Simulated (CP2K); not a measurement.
**AsH3 (SMILES [AsH3]) at HF/cc-pVTZ**

Aim: the vertical ionisation energy of AsH3 at HF/cc-pVTZ, from 2 runs. 

The results are computed with CP2K 2026.2.

1 further run of the same task is left out (set aside as unsound or not needed).

**The experiment to reproduce.**

From NIST CCCBDB, for the gas: dipole moment 0.2 D.

The runs below are set against these values where they give the same quantity.

## Step 1: The system as given

AsH3: 4 atoms, total charge 0, spin state singlet. As SMILES, `[AsH3]`. Geometry: relaxed at PBE0-D4/def2-TZVP.

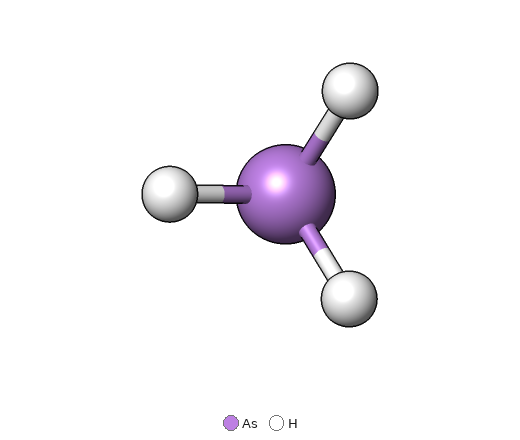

Viewed from a chosen angle; arsenic purple, hydrogen white.

## Step 2: The energy at HF/cc-pVTZ

run.inp reads:

```
&GLOBAL
 PROJECT_NAME run
 RUN_TYPE ENERGY
 PRINT_LEVEL MEDIUM
&END GLOBAL

&FORCE_EVAL
 METHOD QUICKSTEP
 &DFT
  BASIS_SET_FILE_NAME ./cc_pvtz.basis
  POTENTIAL_FILE_NAME POTENTIAL
  &QS
   METHOD GAPW
   EPS_DEFAULT 1.0E-10
  &END QS
  # real-space grids
  &MGRID
   CUTOFF 280
   REL_CUTOFF 50
   NGRIDS 4
  &END MGRID
  # isolated system
  &POISSON
   PERIODIC NONE
   POISSON_SOLVER MULTIPOLE
  &END POISSON
  &SCF
   SCF_GUESS ATOMIC
   EPS_SCF 1.0E-07
   MAX_SCF 80
   ADDED_MOS 5
   &DIAGONALIZATION
    ALGORITHM STANDARD
   &END DIAGONALIZATION
   &MIXING
    METHOD DIRECT_P_MIXING
    ALPHA 0.4
   &END MIXING
  &END SCF
  # exchange and correlation
  &XC
   &XC_FUNCTIONAL NONE
   &END XC_FUNCTIONAL
   # exact exchange
   &HF
    FRACTION 1
    &SCREENING
     EPS_SCHWARZ 1.0E-10
    &END SCREENING
    &MEMORY
     MAX_MEMORY 1050
    &END MEMORY
   &END HF
  &END XC
  &PRINT
   &MOMENTS
    PERIODIC F
    REFERENCE COM
    MAX_MOMENT 1
   &END MOMENTS
   &MO ON
    ENERGIES T
    OCCUPATION_NUMBERS T
    NDIGITS 6
    &EACH
     QS_SCF 0
    &END EACH
    ADD_LAST NUMERIC
   &END MO
   &LOWDIN ON
   &END LOWDIN
   &HIRSHFELD OFF
   &END HIRSHFELD
   &MO_MOLDEN ON
    NDIGITS 8
   &END MO_MOLDEN
  &END PRINT
 &END DFT
 # atoms, cell and kinds
 &SUBSYS
  &CELL
   ABC 9 8.3 8.8
   PERIODIC NONE
  &END CELL
  &COORD
   As    -0.215800     0.487600    -0.346000
   H      0.349900     0.630300     1.059400
   H     -1.068000    -0.705500     0.061100
   H      0.933900    -0.412500    -0.774500
  &END COORD
  &TOPOLOGY
   &CENTER_COORDINATES
   &END CENTER_COORDINATES
  &END TOPOLOGY
  &KIND As
   BASIS_SET cc-pVTZ
   POTENTIAL ALL
   LEBEDEV_GRID 194
   RADIAL_GRID 100
  &END KIND
  &KIND H
   BASIS_SET cc-pVTZ
   POTENTIAL ALL
   LEBEDEV_GRID 194
   RADIAL_GRID 100
  &END KIND
 &END SUBSYS
&END FORCE_EVAL
```

The run is started by

```sh
$ OMP_NUM_THREADS=1 cp2k.psmp -i run.inp -o run.out
```

What it wrote:

```text
CP2K| version string:                                       CP2K version 2026.2
[...]
 GLOBAL| Method name                                                        CP2K
[...]
 GLOBAL| Run type                                                         ENERGY
[...]
 DFT| Spin restricted Kohn-Sham (RKS) calculation                            RKS
 DFT| Multiplicity                                                             1
[...]
 DFT| Charge                                                                   0
[...]
 QS| Method:                                                                GAPW
[...]
 QS| Density cutoff [a.u.]:                                                140.0
[...]
 QS| Relative density cutoff [a.u.]:                                        25.0
[...]
                             - Atoms:                                          4
[...]
                             - Spherical basis functions:                     85
[...]
 Number of electrons:                                                         36
[...]
     1 P_Mix/Diag. 0.40E+00   85.5     0.73937993     -2235.9618110794 -2.24E+03
[...]
    16 DIIS/Diag.  0.66E-08    0.3     0.00000002     -2235.9740069452 -4.09E-12
  *** SCF run converged in    16 steps ***
[...]
  Overlap energy of the core charge distribution:               0.00000844085971
  Self energy of the core charge distribution:               -595.00301464921063
  Core Hamiltonian energy:                                  -1812.34275529647175
  Hartree energy:                                             121.85681915461090
  Exchange-correlation energy:                                  0.00000000000000
  Hartree-Fock Exchange energy:                               -82.52043825716031
[...]
                     Mulliken Population Analysis
 #  Atom  Element  Kind  Atomic population                           Net charge
       1     As       1         32.887994                              0.112006
       2     H        2          1.037828                             -0.037828
       3     H        2          1.036667                             -0.036667
       4     H        2          1.037511                             -0.037511
 # Total charge                             36.000000                 -0.000000
[...]
  Dipole moment [Debye]
    X=  0.1263667E+00 Y= -0.3014978E+00 Z=  0.2084003E+00  Total=      0.3876856
 ENERGY| Total FORCE_EVAL ( QS ) energy [hartree]          -2235.974006945174551
[...]
```

Run time: 90 s. Hardware: 1 thread of Arm Neoverse V2, shared host; peak memory 0.45 GiB.

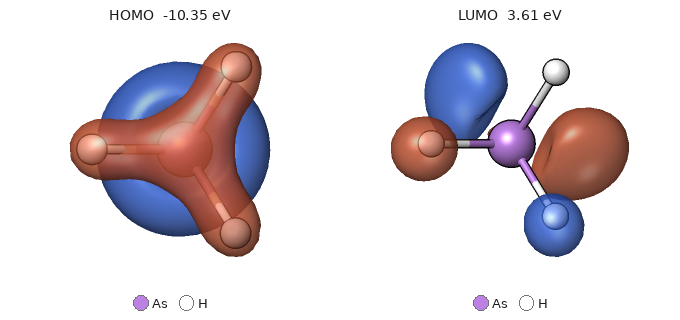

Frontier orbitals of this run, surfaces at ±0.2 Å^-3/2.

## Step 3: The doublet cation at the same level

gas.inp reads:

```
&force_eval
  method QS
  &dft
    basis_set_file_name ./cc_pvtz.basis
    potential_file_name POTENTIAL
    charge 1
    multiplicity 2
    uks T
    &qs
      method GAPW
      eps_default 1.0E-10
    &end qs
    &mgrid
      cutoff 280
      rel_cutoff 50
      ngrids 4
    &end mgrid
    &poisson
      periodic NONE
      poisson_solver MULTIPOLE
    &end poisson
    &scf
      scf_guess ATOMIC
      eps_scf 1.0E-06
      max_scf 50
      &ot
        minimizer CG
        preconditioner FULL_ALL
      &end ot
      &outer_scf
        eps_scf 1.0E-06
        max_scf 8
      &end outer_scf
    &end scf
    &xc
      &xc_functional NONE
      &end xc_functional
      ! exact exchange
      &hf
        fraction 1
        &screening
          eps_schwarz 1.0E-10
        &end screening
        &memory
          max_memory 1050
        &end memory
      &end hf
    &end xc
    &print
      &moments
        periodic F
        reference COM
        max_moment 1
      &end moments
      &mo_cubes
        nlumo 5
        nhomo -1
        write_cube F
      &end mo_cubes
      &lowdin ON
      &end lowdin
      &hirshfeld OFF
      &end hirshfeld
    &end print
  &end dft
  &subsys
    ! vacuum box
    &cell
      abc 9 8.3 8.8
      periodic NONE
    &end cell
    &coord
      UNIT bohr
      As    -0.4078029     0.9214305    -0.6538452
      H      0.6612152     1.1910944     2.0019759
      H     -2.0182275    -1.3332018     0.1154623
      H      1.7648152    -0.7795120    -1.4635929
    &end coord
    &topology
      &center_coordinates
      &end center_coordinates
    &end topology
    &kind As
      basis_set cc-pVTZ
      potential ALL
      lebedev_grid 194
      radial_grid 100
    &end kind
    &kind H
      basis_set cc-pVTZ
      potential ALL
      lebedev_grid 194
      radial_grid 100
    &end kind
  &end subsys
&end force_eval
&global
  project_name gas
  run_type ENERGY
  print_level MEDIUM
&end global
```

The run is started by

```sh
$ OMP_NUM_THREADS=1 cp2k.psmp -i gas.inp -o gas.out
```

What it wrote:

```text
CP2K| version string:                                       CP2K version 2026.2
[...]
 GLOBAL| Method name                                                        CP2K
[...]
 GLOBAL| Run type                                                         ENERGY
[...]
 DFT| Spin unrestricted (spin-polarized) Kohn-Sham calculation               UKS
 DFT| Multiplicity                                                             2
[...]
 DFT| Charge                                                                   1
[...]
 QS| Method:                                                                GAPW
[...]
 QS| Density cutoff [a.u.]:                                                140.0
[...]
 QS| Relative density cutoff [a.u.]:                                        25.0
[...]
                             - Atoms:                                          4
[...]
                             - Spherical basis functions:                     85
[...]
 Number of electrons:                                                         18
[...]
     1 OT CG       0.15E+00   87.4     0.50783775     -2059.9141454907 -2.06E+03
[...]
    14 OT CG       0.58E+00    0.4     0.00000064     -2235.6284309820 -3.50E-09
  *** SCF run converged in    14 steps ***
[...]
  Overlap energy of the core charge distribution:               0.00000844085898
  Self energy of the core charge distribution:               -595.00301464921063
  Core Hamiltonian energy:                                  -1812.58816262614891
  Hartree energy:                                             122.21054002674640
  Exchange-correlation energy:                                  0.00000000000000
  Hartree-Fock Exchange energy:                               -82.28005296296851
[...]
                     Mulliken Population Analysis
 #  Atom  Element  Kind  Atomic population (alpha,beta) Net charge  Spin moment
       1     As       1        16.609020    15.774060     0.616920     0.834960
       2     H        2         0.463915     0.408064     0.128021     0.055851
       3     H        2         0.463582     0.409314     0.127104     0.054267
       4     H        2         0.463483     0.408561     0.127956     0.054922
 # Total charge and spin       18.000000    17.000000     1.000000     1.000000
[...]
  Dipole moment [Debye]
    X=  0.1426725E+00 Y= -0.3335770E+00 Z=  0.2353178E+00  Total=      0.4324391
[...]
 WARNING : did not converge in ot_eigensolver
 number of iterations          299  exceeded maximum
 current gradient / target gradient   2.7350786502579799E-004  /    1.0000000000000001E-005
[...]
 WARNING : did not converge in ot_eigensolver
 number of iterations          299  exceeded maximum
 current gradient / target gradient   1.0542692401303189E-004  /    1.0000000000000001E-005
[...]
 HOMO - LUMO gap [eV] :   12.090389
 ENERGY| Total FORCE_EVAL ( QS ) energy [hartree]          -2235.628430982005284
[...]
```

It took 2.3 min on 1 thread of Arm Neoverse V2, shared host; peak memory 0.47 GiB.

## Step 4: Summary of results

At HF/cc-pVTZ:

| quantity | value |
| --- | --- |
| singlet AsH3: total energy | -2235.97401 Eh |
| singlet AsH3: dipole moment | 0.39 D |
| singlet AsH3: HOMO energy | -10.35 eV |
| singlet AsH3: LUMO energy | 3.61 eV |
| singlet AsH3: HOMO–LUMO gap | 13.97 eV |
| doublet cation: total energy | -2235.62843 Eh |
| doublet cation: HOMO energy (highest over α and β) | -20.29 eV |
| doublet cation: LUMO energy (lowest over α and β) | -8.56 eV |
| doublet cation: ⟨S²⟩ | 0.755 |
| vertical ionisation energy (to the doublet cation) | 9.404 eV |

In words: The vertical ionisation energy comes to 9.40 eV (217 kcal/mol). The negative HOMO energy of the first species, 10.35 eV, lies 0.95 eV above that difference. At HF/cc-pVTZ: Experiment gives 0.20 D for the dipole moment (NIST CCCBDB), so the computed value is 0.19 D (94 %) too high.
